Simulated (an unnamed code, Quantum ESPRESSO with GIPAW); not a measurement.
# Solid-state NMR of B6P by GIPAW, part 2 of 2

The task is to compute NMR shifts of B6P site by site and to simulate its spectra.

Quantum ESPRESSO with GIPAW; PBEsol.

So far. Step 3 (GIPAW: job nmr): An axis of order three or more runs through P, so two principal values coincide and the skew is ±1. In this run the largest span is that of P (site symmetry 3m), with principal values 309.7, 309.7 and 518.0 ppm.

## Step 4: Field gradients

Level of this step: DFT, PBEsol, plane-wave PAW, default files, scalar-relativistic, field gradients (unnamed code).

11B has a quadrupole moment, which couples to the field gradient and broadens the lines. The gradient is a property of the ground-state density and needs no response; it is taken from a second code that counts the whole PAW charge. C_Q = eQV_zz/h, with Q = 0.04059 barn for 11B.

This step: DFT, PBEsol, plane-wave PAW, default files (PAW set soft_2), scalar-relativistic, field gradients (unnamed code), on the same atoms.

The input, input.yaml:

```yaml
crystal:
  lattice:
    - [2.9896833342, 1.7260944778, 3.9425515572]
    - [-2.9896833342, 1.7260944778, 3.9425515572]
    - [0.0, -3.4521889556, 3.9425515572]
  atoms:
    - { symbol: P, position: [0.5948422301, 0.5948422301, 0.5948422301] }
    - { symbol: P, position: [0.4051577699, 0.4051577699, 0.4051577699] }
    - { symbol: B, position: [0.9869851098, 0.9869851098, 0.6736837896] }
    - { symbol: B, position: [0.9869851098, 0.6736837896, 0.9869851098] }
    - { symbol: B, position: [0.6736837896, 0.9869851098, 0.9869851098] }
    - { symbol: B, position: [0.3263162104, 0.0130148902, 0.0130148902] }
    - { symbol: B, position: [0.0130148902, 0.0130148902, 0.3263162104] }
    - { symbol: B, position: [0.0130148902, 0.3263162104, 0.0130148902] }
    - { symbol: B, position: [0.8161286268, 0.8161286268, 0.2825562866] }
    - { symbol: B, position: [0.8161286268, 0.2825562866, 0.8161286268] }
    - { symbol: B, position: [0.2825562866, 0.8161286268, 0.8161286268] }
    - { symbol: B, position: [0.7174437134, 0.1838713732, 0.1838713732] }
    - { symbol: B, position: [0.1838713732, 0.1838713732, 0.7174437134] }
    - { symbol: B, position: [0.1838713732, 0.7174437134, 0.1838713732] }
kpoints:
  mp_grid: { grid: [6, 6, 6] }
scf:
  occupations: { method: fixed }
hamiltonian:
  xc: pbesol
  pseudopotentials: { kind: paw, frozen_core: stored }
output:
  forces: false
  stress: false
  efg: { quadrupole_moments_barn: { B: 0.04059 } }
```

On the command line:

```sh
> dft run input.yaml --threads 4 --pin off --max-ram 16384MiB --backend cpu --events-out ev --progress --plain --runs-dir out
```

The program printed:

```text
[... set-up, SCF cycles and energies left out ...]
--- PAW observables at the nuclei: V_zz in 10²¹ V/m², potentials from the cell's mean, atoms counted from 1 ---
  atom   1  P  V_zz =    +8.312586   η = 0.0000   by run symmetry: allowed
  atom   2  P  V_zz =    +8.312586   η = 0.0000   by run symmetry: allowed
  atom   3  B  V_zz =    -1.399356   η = 0.2029   by run symmetry: allowed   C_q = -1.3734 MHz
  atom   4  B  V_zz =    -1.399356   η = 0.2029   by run symmetry: allowed   C_q = -1.3734 MHz
  atom   5  B  V_zz =    -1.399356   η = 0.2029   by run symmetry: allowed   C_q = -1.3734 MHz
  atom   6  B  V_zz =    -1.399356   η = 0.2029   by run symmetry: allowed   C_q = -1.3734 MHz
  atom   7  B  V_zz =    -1.399356   η = 0.2029   by run symmetry: allowed   C_q = -1.3734 MHz
  atom   8  B  V_zz =    -1.399356   η = 0.2029   by run symmetry: allowed   C_q = -1.3734 MHz
  atom   9  B  V_zz =    +0.120912   η = 0.1474   by run symmetry: allowed   C_q = +0.1187 MHz
  atom  10  B  V_zz =    +0.120912   η = 0.1474   by run symmetry: allowed   C_q = +0.1187 MHz
  atom  11  B  V_zz =    +0.120912   η = 0.1474   by run symmetry: allowed   C_q = +0.1187 MHz
  atom  12  B  V_zz =    +0.120912   η = 0.1474   by run symmetry: allowed   C_q = +0.1187 MHz
  atom  13  B  V_zz =    +0.120912   η = 0.1474   by run symmetry: allowed   C_q = +0.1187 MHz
  atom  14  B  V_zz =    +0.120912   η = 0.1474   by run symmetry: allowed   C_q = +0.1187 MHz
[the lines on potentials at the nuclei are left out]
```

It took 1.6 s on 4 threads of Arm Neoverse V1, shared host; peak memory 0.46 GiB.

Among nuclei of half-integer spin the second-order effect is largest for 11B on B(1) (spin 3/2, C_Q -1.37 MHz): at 9.4 T it moves the centre of gravity of the MAS line by -2.9 ppm from δ_iso, and by a quarter of that at twice the field, by δ_Q = −(3/40)(C_Q/ν0)²(1 + η²/3)[I(I+1) − 3/4]/[I²(2I−1)²] × 10⁶ ppm with ν0 = 128.4 MHz.

## Step 5: NMR parameters by site

Spectra are read against a reference compound, and shifts rise as shieldings fall. A slope other than one corrects for the functional's tendency to overstate or understate differences of shielding.

Reference lines, from the same functional and files: 11B: δ = (95.3 − σ) / 1.024, zero at BF3.Et2O, fitted to 5 measured values, from BN, Ca(BH4)2, CaSi2B2O8 and LiBH4, with a scatter of 1.9 ppm r.m.s., with σ taken with the shape term of a sphere (14.5 ppm here). Kinds of site that fitted badly were split off after the misses were seen, so the scatter is that of the points kept.

Covalently bonded atoms count as neighbours within 1.18 times the sum of their radii. Otherwise a cation's neighbours lie within 1.2 times its shortest bond (1.3 for large cations, each anion's radius taken off where they differ), and an anion's are the cations that count it.

```
site  atom no.  atoms in cell    surroundings     bonds (Å)  δ_iso (ppm)  C_Q (MHz)   η_Q
   P         1              2            PPB3  1.91 to 2.24            -          -     -
B(1)         3              6  6 B neighbours  1.74 to 1.87         -0.9      -1.37  0.20
B(2)         9              6            BPB5  1.74 to 1.91         -8.9       0.12  0.15
```

The 2 B sites spread over 8.2 ppm in shielding, from B(1) (least shielded) to B(2).

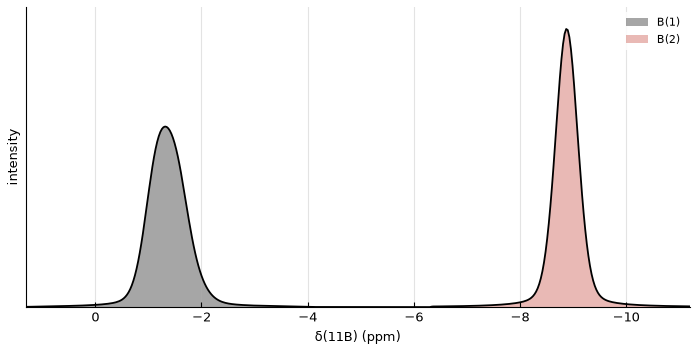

Simulated spectrum: 11B fast MAS, 23.5 T (321.1 MHz), central transition to second order, lines broadened by 0.5 ppm; rigid lattice, with dipolar and J couplings and satellite transitions left out. Most prominent maxima (ppm: height): -1.31: 0.65, -8.87: 1.00.

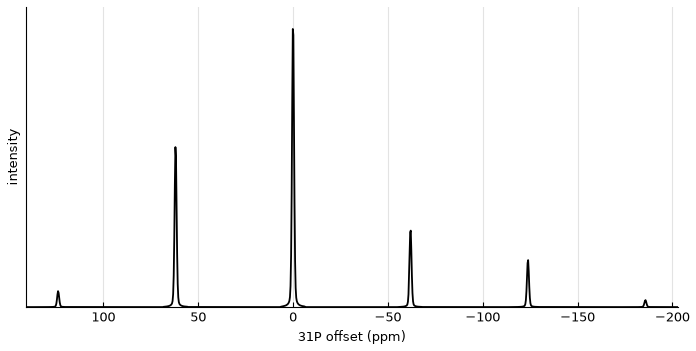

Simulated spectrum: 31P MAS at 12.5 kHz, 11.7 T (201.8 MHz), lines broadened by 1.2 ppm; the axis counts ppm from the isotropic position of P, as −Δσ; rigid lattice, with dipolar and J couplings left out. Lines over 1.5 % of the strongest (ppm: area): 123.9: 0.05, 61.9: 0.56, 0.0: 1.00, -61.9: 0.27, -123.9: 0.17, -185.8: 0.02. Spinning sidebands lie 61.9 ppm apart.

## Step 6: Outcome

```
11B shift                        : -0.9, -8.9 ppm
11B size of C_Q                  : 1.37, 0.12 MHz
31P shielding without shape term : 379.1 ppm
```

**Reading.** 11B has 2 sites, in the ratio 1:1: B(1) (6 B neighbours) at a shift of -0.9 and B(2) (BPB5) at a shift of -8.9 ppm. No sound run at another cutoff or mesh is at hand, so convergence rests on the f-sum rule and on experience with these files. This build of gipaw.x prints that it is not audited and that its numbers are no references by themselves. It also reports spline_ps as false although the input sets it; why was not traced. The field gradients use PAW files made for PBE. The sphere term behind these shifts is unreliable in hexagonal and trigonal cells, by up to a few ppm.

[Banner, clock, file and message-heading lines were taken out of the pw.x and gipaw.x logs.]

[Logs are printed without paths, hosts, clocks, repeated set-up lines and the standing remarks that a program may print on its own settings, such as how far it seeks lower states.]

[Hosts, paths, dates, database ids (printed as entryN), source tags and the programs' standing remarks are cut or masked in the printed files.]

[Where no reference line passes its bar on scatter, no shift is given, so a measured shift of this compound may stand uncompared.]

[This study's Quantum ESPRESSO runs used a patched development version (8.0dev).]
